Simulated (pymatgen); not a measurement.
# Fe₅B₂Si: X-ray and neutron lines compared

Fe₅B₂Si in the tetragonal space group I4/mcm, a = 5.510 Å and c = 10.280 Å (computed by DFT). Both patterns were computed from this one structure by kinematic theory, for Co Kα radiation (1.7903 Å) and neutrons of 1 Å (nuclear scattering alone). The axis Q = 4π sin θ/λ doesn’t depend on the wavelength, so lines of the same planes stand at the same place.

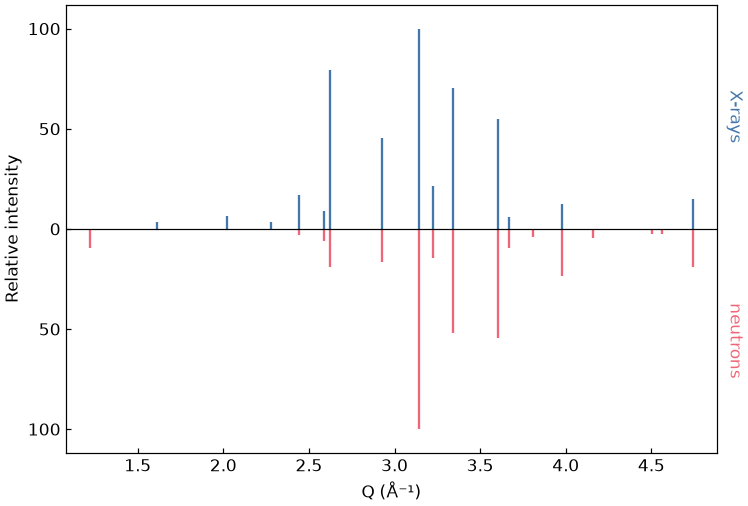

(213), at d = 2.000 Å, is the strongest line with both in the range shown. (211) goes from 79 % with X-rays to 19 % with neutrons. X-rays scatter from electrons, so Fe with 26 of them outweighs B with 5, and the atoms' scattering falls off towards high Q. Neutrons scatter from nuclei, without such a fall-off, and with scattering lengths that have nothing to do with the number of electrons: 9.4 fm for Fe, 4.1 fm for Si and 5.3 fm for B. The X-ray pattern was computed with the atoms at rest, the neutron pattern with B factors of 0.3 to 0.5 Å². Both patterns are scaled to their strongest line in the range shown, and some weak lines are left out.

What the underlying runs cost (pymatgen, Fe5SiB2), all on 1 thread of Arm Neoverse V1, shared host:

| run | wall time |
| --- | --- |
| X-ray powder pattern | 1.5 s |
| neutron powder pattern | 1.7 s |
